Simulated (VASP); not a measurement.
# AgI: band edges, masses and strain, part 7 of 7

Aim: the gap of AgI, the masses at its band edges and their response to strain. The start is a computed cell from the Materials Project.

VASP 6.6.1, plane waves and PAW; the level of theory is named at each step.

So far, least gap on mesh and path (eV): step 3 (bands on a dense mesh, LDA) 0.539; step 5 (bands with spin-orbit coupling, LDA, spin-orbit coupling) 0.288; step 8 (bands on the mesh of the strain series, LDA) 0.539; step 10 (bands of the strained cell, strain hydrostatic -0.5 %, LDA) 0.501; step 16 (bands of the strained cell, strain along x 0.5 %, LDA) 0.533.

### 17. Deformation of the gap

This step: gap under strain, LDA; plane waves and PAW (VASP 6.6.1).

The slopes are differences of the gaps above.

No new run; the numbers come from the runs before.

Linear strain along the axis, or along all three; slopes differ where strain splits an edge or moves it to another point. Gap under strain:

```
     strain  gap at -0.5 % (eV)  gap unstrained (eV)  gap at +0.5 % (eV)  slope under compression (eV per unit strain)  slope under tension (eV per unit strain)
hydrostatic              0.5011               0.5389              0.5758                                          7.56                                      7.38
    along x              0.5034               0.5389              0.5329                                           7.1                                      -1.2
```

### 18. Orbitals for bands with HSE06

This step: PBE; plane waves and PAW (Ag, I) (VASP 6.6.1).

The hybrid starts from PBE orbitals, which saves many expensive cycles.

INCAR reads:

```
SYSTEM = AgI
PREC = Accurate
ENCUT = 400
EDIFF = 1E-05
NELM = 100
ISMEAR = 0
SIGMA = 0.02
LREAL = .FALSE.
ALGO = Normal
GGA = PE
NBANDS = 15
LASPH = .TRUE.
LORBIT = 11
LWAVE = .TRUE.
LCHARG = .FALSE.
KPAR = 4
```

POSCAR reads:

```
AgI
1.0
    0.0000000000      3.0845000000      3.0845000000
    3.0845000000      0.0000000000      3.0845000000
    3.0845000000      3.0845000000      0.0000000000
Ag I
1 1
Direct
    0.0000000000      0.0000000000      0.0000000000
    0.5000000000      0.5000000000      0.5000000000
```

KPOINTS reads:

```
Automatic mesh
0
Gamma
4 4 4
0 0 0
```

Potentials, in the order of the species: Ag and I (LDA family, release 64).

Started as:

```
> mpirun -np 4 vasp_std
```

The log of the run:

```text
[banner, memory and clock lines left out]
running    4 mpi-ranks, on    1 nodes
 distrk:  each k-point on    1 cores,    4 groups
 distr:  one band on    1 cores,    1 groups

 POSCAR found type information on POSCAR AgI
 POSCAR found :  2 types and       2 ions
|                                                                             |
|               ----> ADVICE to this user running VASP <----                  |
|                                                                             |
|     You enforced a specific xc type in the INCAR file but a different       |
|     [... a line on the potential file left out ...]
|     I HOPE YOU KNOW WHAT YOU ARE DOING!                                     |
|                                                                             |

 LDA part: xc-table for (Slater+PW92), standard interpolation
 POSCAR, INCAR and KPOINTS ok, starting setup
 FFT: planning ... GRIDC
 FFT: planning ... GRID_SOFT
 FFT: planning ... GRID
 WAVECAR not read
 entering main loop
       N       E                     dE             d eps       ncg     rms          rms(c)
DAV:   1     0.773496341743E+02    0.77350E+02   -0.66823E+03   240   0.827E+02
DAV:   2    -0.184157396324E+01   -0.79191E+02   -0.73758E+02   275   0.181E+02
DAV:   3    -0.457270307881E+01   -0.27311E+01   -0.27237E+01   296   0.353E+01
DAV:   4    -0.460918545521E+01   -0.36482E-01   -0.36480E-01   352   0.406E+00
DAV:   5    -0.460933250944E+01   -0.14705E-03   -0.14705E-03   310   0.197E-01    0.518E+00
DAV:   6    -0.455348582428E+01    0.55847E-01   -0.82031E-02   275   0.425E+00    0.366E+00
DAV:   7    -0.454802586743E+01    0.54600E-02   -0.42367E-02   254   0.146E+00    0.882E-01
DAV:   8    -0.454810772818E+01   -0.81861E-04   -0.33022E-03   282   0.535E-01    0.297E-01
DAV:   9    -0.454809582157E+01    0.11907E-04   -0.59918E-04   283   0.184E-01    0.670E-02
DAV:  10    -0.454809732799E+01   -0.15064E-05   -0.15575E-05   262   0.546E-02
   1 F= -.45480973E+01 E0= -.45480973E+01  d E =-.346002E-12
 writing wavefunctions
```

Elapsed: 2 s, on 4 MPI ranks of Intel Xeon 6975P-C (Granite Rapids), shared host; peak memory 0.56 GiB.

From OUTCAR (step 18):

```text
   k-points           NKPTS =      8   k-points in BZ     NKDIM =      8   number of bands    NBANDS=     15

   NELECT =      18.0000    total number of electrons

 E-fermi :   4.7075

 k-point     1 :       0.0000    0.0000    0.0000
  band No.  band energies     occupation
    ...
      5       1.5348      2.00000
      6       1.5348      2.00000
      7       3.3572      2.00000
      8       3.3572      2.00000
      9       3.3572      2.00000
     10       5.5992      0.00000
     11      12.7825      0.00000
     12      12.7825      0.00000
     13      12.7825      0.00000
     14      13.9627      0.00000
    ...

  Total       -0.0349987     -0.0349987     -0.0349987      0.0000000      0.0000000      0.0000000
  in kB       -0.9553834     -0.9553834     -0.9553834      0.0000000      0.0000000      0.0000000
  external PRESSURE =      -0.9553834 kB  Pullay stress =       0.0000000 kB

  FREE ENERGIE OF THE ION-ELECTRON SYSTEM (eV)
  ---------------------------------------------------
  free  energy   TOTEN  =        -4.5480973280 eV

  energy  without entropy=       -4.5480973280  energy(sigma->0) =       -4.54809733

[... 7 parts as in an earlier step ...]

[... 10 further parts left out ...]
```

The PAW data sets were made with LDA, a small mismatch for this functional.

A gap read on the k-mesh alone can miss the band edges.

This step gave:

```yaml
scf_cycles: 10
bands: 15
irreducible_k_points: 8
symmetry_operations: 48
free_energy_toten: -4.548 eV
fermi_energy: 4.707 eV
pressure: -0.09554 GPa
valence_top_at_k: 0.5, 0, 0
gap_on_the_k_mesh: 0.7406 eV
least_direct_gap_on_the_k_mesh: 2.242 eV
```

At this level the gap is 0.74 eV on the k-mesh of the self-consistent run, which can miss the band edges.

### 19. Bands with HSE06

This step: HSE06; plane waves and PAW (Ag, I) (VASP 6.6.1).

A quarter of screened exact exchange corrects much of the semilocal gap error; its cost forces a coarser mesh.

INCAR reads:

```
SYSTEM = AgI
PREC = Accurate
ENCUT = 400
EDIFF = 1E-06
NELM = 100
ISMEAR = 0
SIGMA = 0.02
LREAL = .FALSE.
ALGO = Normal
LHFCALC = .TRUE.
AEXX = 0.25
GGA = PE
HFSCREEN = 0.2
LASPH = .TRUE.
NBANDS = 15
PRECFOCK = Fast
LORBIT = 11
LWAVE = .FALSE.
LCHARG = .FALSE.
KPAR = 4
ISIF = 2
```

POSCAR is that of step 18.

KPOINTS is that of step 18.

KPOINTS_OPT reads:

```
Line mode
8
Line-mode
Reciprocal
  0.00000000   0.00000000   0.00000000 GAMMA
  0.50000000   0.00000000   0.50000000 X

  0.50000000   0.00000000   0.50000000 X
  0.50000000   0.25000000   0.75000000 W

  0.50000000   0.25000000   0.75000000 W
  0.37500000   0.37500000   0.75000000 K

  0.37500000   0.37500000   0.75000000 K
  0.00000000   0.00000000   0.00000000 GAMMA

  0.00000000   0.00000000   0.00000000 GAMMA
  0.50000000   0.50000000   0.50000000 L

  0.50000000   0.50000000   0.50000000 L
  0.62500000   0.25000000   0.62500000 U

  0.62500000   0.25000000   0.62500000 U
  0.50000000   0.25000000   0.75000000 W

  0.50000000   0.25000000   0.75000000 W
  0.50000000   0.50000000   0.50000000 L

  0.50000000   0.50000000   0.50000000 L
  0.37500000   0.37500000   0.75000000 K

  0.62500000   0.25000000   0.62500000 U
  0.50000000   0.00000000   0.50000000 X
```

The WAVECAR or CHGCAR of an earlier step is read.

Started as:

```
> mpirun -np 4 vasp_std
```

The log of the run:

```text
[banner, memory and clock lines left out]
running    4 mpi-ranks, on    1 nodes
 distrk:  each k-point on    1 cores,    4 groups
 distr:  one band on    1 cores,    1 groups

 POSCAR found type information on POSCAR AgI
 POSCAR found :  2 types and       2 ions
 [... a notice as in an earlier step ...]

 LDA part: xc-table for (Slater+PW92), standard interpolation
 found WAVECAR, reading the header
 POSCAR, INCAR and KPOINTS ok, starting setup
 FFT: planning ... GRIDC
 FFT: planning ... GRID_SOFT
 FFT: planning ... GRID
 reading WAVECAR
 the WAVECAR file was read successfully
 initial charge from wavefunction
 entering main loop
       N       E                     dE             d eps       ncg     rms          rms(c)
DAV:   1    -0.556862459689E+01   -0.55686E+01   -0.54976E-01   240   0.828E+00    0.333E+00
DAV:   2    -0.556966380899E+01   -0.10392E-02   -0.85371E-02   254   0.331E+00    0.272E+00
DAV:   3    -0.556899001720E+01    0.67379E-03   -0.86231E-03   289   0.106E+00    0.166E+00
DAV:   4    -0.556892458885E+01    0.65428E-04   -0.49739E-04   275   0.179E-01    0.916E-01
DAV:   5    -0.556884842401E+01    0.76165E-04   -0.42972E-05   300   0.740E-02    0.533E-01
DAV:   6    -0.556882989232E+01    0.18532E-04   -0.21821E-05   283   0.394E-02    0.312E-01
DAV:   7    -0.556882553444E+01    0.43579E-05   -0.46510E-06   268   0.170E-02    0.186E-01
DAV:   8    -0.556882451130E+01    0.10231E-05   -0.11750E-06   240   0.872E-03    0.110E-01
DAV:   9    -0.556882418086E+01    0.33044E-06   -0.45784E-07   148   0.580E-03
   1 F= -.55688242E+01 E0= -.55688242E+01  d E =-.436128E-26
 Start KPOINTS_OPT (optional k-point list driver)
k-point batch [1-8\80]
       N       E                     dE             ncg
DAV:   1     0.806100852230E+03   -0.15877E+04      240
DAV:   2    -0.113241013887E+02   -0.81742E+03      268
DAV:   3    -0.530964181337E+02   -0.41772E+02      296
DAV:   4    -0.537887187911E+02   -0.69230E+00      353
DAV:   5    -0.537930106970E+02   -0.42919E-02      303
DAV:   6    -0.537930302607E+02   -0.19564E-04      344
DAV:   7    -0.537930304068E+02   -0.14615E-06      218
[...]
k-point batch [73-80\80]
       N       E                     dE             ncg
DAV:   1     0.720154241106E+03   -0.32162E+04      248
DAV:   2    -0.469855507269E+02   -0.76714E+03      282
DAV:   3    -0.791201018698E+02   -0.32135E+02      282
DAV:   4    -0.796058855041E+02   -0.48578E+00      367
DAV:   5    -0.796092222152E+02   -0.33367E-02      303
DAV:   6    -0.796092384635E+02   -0.16248E-04      329
DAV:   7    -0.796092386167E+02   -0.15328E-06      219
```

Elapsed: 1.7 min, on 4 MPI ranks; peak memory 1 GiB; 6.8 min of CPU time.

OUTCAR, selected parts (step 19):

```text
   k-points           NKPTS =      8   k-points in BZ     NKDIM =     64   number of bands    NBANDS=     15

   NELECT =      18.0000    total number of electrons

  exchange ACFDT corr.  =         0.00000000  see jH, gK, PRB 81, 115126

 E-fermi :   3.9920

 k-point     1 :       0.0000    0.0000    0.0000
  band No.  band energies     occupation
    ...
      5       0.0869      2.00000
      6       0.0869      2.00000
      7       2.6682      2.00000
      8       2.6682      2.00000
      9       2.6682      2.00000
     10       6.0196      0.00000
     11      13.1827      0.00000
     12      13.1827      0.00000
     13      13.1827      0.00000
     14      14.3578      0.00000
    ...

  Total       -0.1173604     -0.1173604     -0.1173604     -0.0000000      0.0000000     -0.0000000
  in kB       -3.2036704     -3.2036704     -3.2036704     -0.0000000      0.0000000     -0.0000000
  external PRESSURE =      -3.2036704 kB  Pullay stress =       0.0000000 kB

 POSITION                                       TOTAL-FORCE (eV/Angst)
 -----------------------------------------------------------------------------------
      0.00000      0.00000      0.00000        -0.000000      0.000000     -0.000000
      3.08450      3.08450      3.08450         0.000000     -0.000000      0.000000
 -----------------------------------------------------------------------------------
    total drift:                                0.000000      0.000001      0.000002

  FREE ENERGIE OF THE ION-ELECTRON SYSTEM (eV)
  ---------------------------------------------------
  free  energy   TOTEN  =        -5.5688241809 eV

  energy  without entropy=       -5.5688241809  energy(sigma->0) =       -5.56882418

[... 7 parts as in an earlier step ...]

[... 9 further parts left out ...]
```

The k-mesh is coarse for exact exchange; levels may shift by about 0.1 eV on a finer one.

This step gave:

```yaml
scf_cycles: 9
free_energy_toten: -5.569 eV
fermi_energy: 3.992 eV
pressure: -0.3204 GPa
least_gap_on_mesh_and_path: 1.921 eV
least_direct_gap_on_mesh_and_path: 3.351 eV
valence_top_at_k: 0.5, 0.5, 0.5
```

The electronic bands at the labelled points (eV, zero at the valence-band top; v1 is the highest filled band, c1 the lowest empty one):

```
    point     v4     v3     v2     v1    c1    c2     c3     c4
        Γ  -3.76  -1.18  -1.18  -1.18  2.17  9.34   9.34   9.34
        X  -3.50  -3.33  -2.30  -2.30  1.92  6.64  10.60  11.38
        W  -3.43  -2.78  -2.78  -1.92  4.27  7.26   8.16   8.16
        K  -3.53  -2.98  -2.61  -1.29  3.31  7.19   9.23   9.23
        Γ  -3.76  -1.18  -1.18  -1.18  2.17  9.34   9.34   9.34
        L  -3.57  -3.05   0.00   0.00  4.48  6.61   6.61   7.44
        U  -3.53  -2.98  -2.61  -1.29  3.31  7.19   9.23   9.23
        W  -3.43  -2.78  -2.78  -1.92  4.27  7.26   8.16   8.16
        L  -3.57  -3.05   0.00   0.00  4.48  6.61   6.61   7.44
        K  -3.53  -2.98  -2.61  -1.29  3.31  7.19   9.23   9.23
jump to U  -3.53  -2.98  -2.61  -1.29  3.31  7.19   9.23   9.23
        X  -3.50  -3.33  -2.30  -2.30  1.92  6.64  10.60  11.38
```

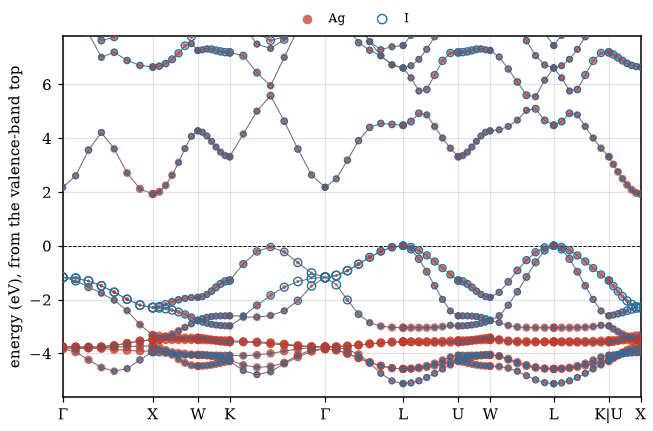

Electronic bands along the path; dots are coloured as in the legend, and their area grows with the weight.

### 20. Outcome

| Quantity | Value |
| --- | --- |
| gap, LDA | 0.539 eV |
| gap with spin-orbit coupling | 0.288 eV |
| gap, HSE06 without spin-orbit coupling | 1.92 eV |
| electron masses, over edge bands and x, y, z, with spin-orbit coupling | 0.22 to 0.42 electron masses |
| hole masses, over edge bands and x, y, z, with spin-orbit coupling | 0.38 to 0.38 electron masses |
| mean electronic dielectric constant | 7.81 |

In words: In this Fm-3m structure, which need not be the stable phase, the LDA gap is 0.54 eV and indirect; the smallest direct gap is 2.02 eV. Spin-orbit coupling changes the gap by -0.25 eV. HSE06, on a coarser mesh, gives 1.92 eV, 1.38 eV more. The two step lengths give masses within 2 % of each other, so the edges are near parabolic along x, y and z; other directions were not tested. The strain series leaves spin-orbit coupling out, which changes how the degenerate top splits under uniaxial strain, so those slopes would differ with it. Stretching all axes by 0.5 % moves the gap by +37 meV. Where a small direct gap sets a mass, a semilocal functional that makes the gap too small makes the mass too light; phonons, excitons and temperature are left out.

[Lines on the potential files, build, host, timing and source positions are cut from VASP's logs without a mark.]

[Logs are printed without paths, hosts, clocks, repeated set-up lines and the standing remarks that a program may print on its own settings, such as how far it seeks lower states.]

[Hosts, paths, dates, database ids (printed as entryN), source tags and the programs' standing remarks are cut or masked in the printed files.]

[In band tables of VASP the shares of atoms and orbitals are scaled to a sum of 1 inside the atoms' spheres.]
